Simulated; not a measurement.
# Monolayer TaSe2: relaxation and tunnelling images, part 2 of 2

The task: relax monolayer TaSe2 and compute the vacuum tail of its states by energy, as an STM tip samples it.

DFT PBE+D3(BJ), scalar-relativistic, plane waves, PAW.

### 6 STM images

Simulated STM (Tersoff–Hamann, s-wave tip, no tip–sample forces).

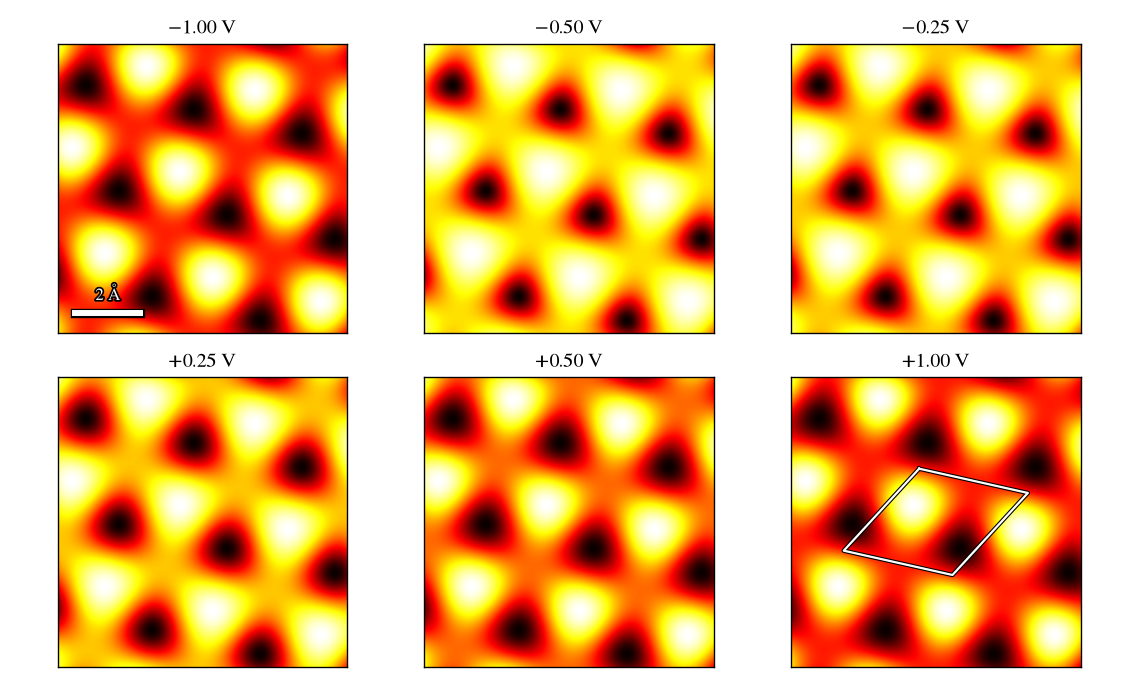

Constant-current images of monolayer TaSe2 at 6 sample biases, each on its own colour scale; the last shows the surface cell.

> How do the images change with bias?

```csv
bias,set point (e/Å³),corrugation,brightest over
−1.00 V,3.5 × 10⁻⁶,21 pm,top Se atoms
−0.50 V,8.8 × 10⁻⁷,52 pm,top Se atoms
−0.25 V,5.9 × 10⁻⁷,48 pm,top Se atoms
+0.25 V,7.8 × 10⁻⁷,25 pm,top Se atoms
+0.50 V,2.7 × 10⁻⁶,16 pm,top Se atoms
+1.00 V,6.7 × 10⁻⁶,11 pm,top Se atoms
```

The slab has states at the Fermi level, though not all of them need reach the top face. Its work function (top face) is 5.36 eV.

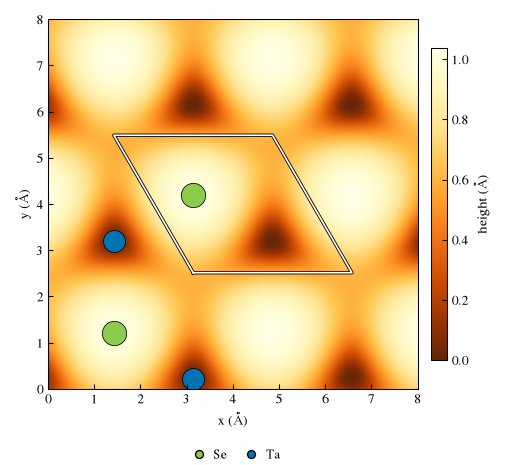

Constant-current image at a set point of 4.0 × 10⁻⁵ e/Å³, bias −0.25 V (filled states); exposed atoms are drawn over one corner and one cell is outlined.

The brightest spots lie over the top Se atoms; the darkest points are over the Ta atoms about 1.7 Å below the slab's top atoms. The corrugation is 1.0 Å at a mean tip height of 2.4 Å.

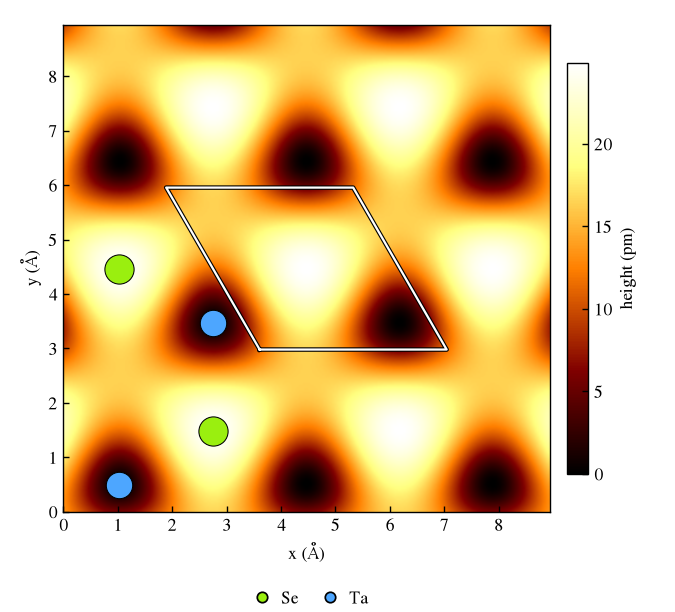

Constant-current image at a set point of 7.8 × 10⁻⁷ e/Å³, bias +0.25 V (empty states); exposed atoms are drawn over one corner and one cell is outlined.

The brightest spots lie over the top Se atoms; the darkest points are over the Ta atoms about 1.7 Å below the slab's top atoms. The corrugation is 25 pm at a mean tip height of 4.0 Å.

### 7 Decay, spin and depth

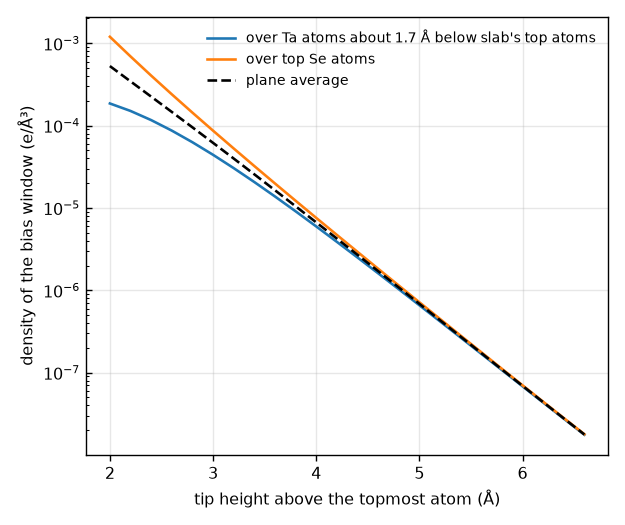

Approach curves over monolayer TaSe2 at a sample bias of +1.00 V.

> Estimate the decay constant and the apparent barrier, and compare with the vacuum level.

Near 4 Å the plane average falls as exp(−2.26 z/Å), a factor of 9.6 per ångström, which gives an apparent barrier of 4.9 eV (0.952 eV Å² times the slope squared). The vacuum level lies 5.36 eV above zero bias.

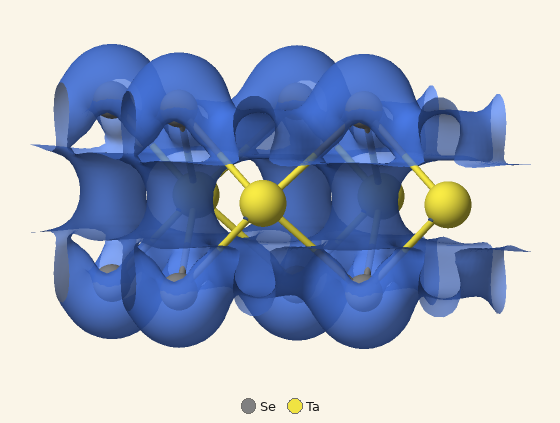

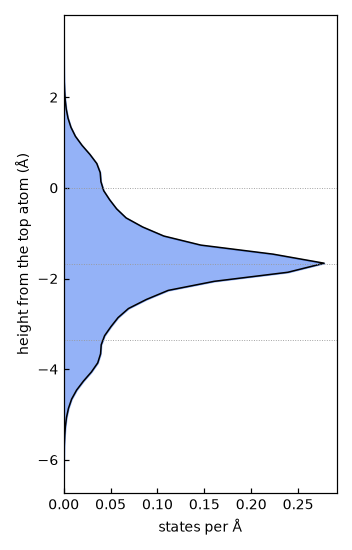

Density of all states between 0.00 and +0.25 eV from the Fermi level in monolayer TaSe2: blue isosurface at 6.1 × 10⁻³ e/Å³, seen from the side, and its sum over planes (dotted lines mark the atomic planes).

The density is that of the smooth PAW orbitals, smoothed near the nuclei.

> Where in the slab do these states sit?

The window holds 0.45 states per cell. Shares by plane, top to bottom: Se 20 %, Ta 59 %, Se 20 %. 

### 8 Outcome

What follows sums up all 2 parts.

| quantity | value |
| --- | --- |
| work function, top face | 5.36 eV |
| gap of the slab on its mesh | none (metal) |
| corrugation at −0.25 V, tip 2.4 Å up | 1.0 Å |
| corrugation at +0.25 V, tip 4.0 Å up | 25 pm |

What this shows: At −0.25 V the brightest spots lie over the top Se atoms; the darkest points are over the Ta atoms about 1.7 Å below the slab's top atoms. At +0.25 V the brightest spots lie over the top Se atoms; the darkest points are over the Ta atoms about 1.7 Å below the slab's top atoms. A real tip's own states and forces would change the contrast.

Time and hardware: 3 timed runs behind this (inputs of 3 atoms) took 18 to 94 s of wall time each, on one thread of Arm Neoverse N1. Of these: PBE+D3(BJ) relaxation, 18 s. Launch command: `dft run input.yaml --threads 1 --pin off --max-ram 2211MiB --backend cpu --events-out ev --progress --plain --runs-dir out`. The hosts were shared, so the times are rough. The program was a development build.
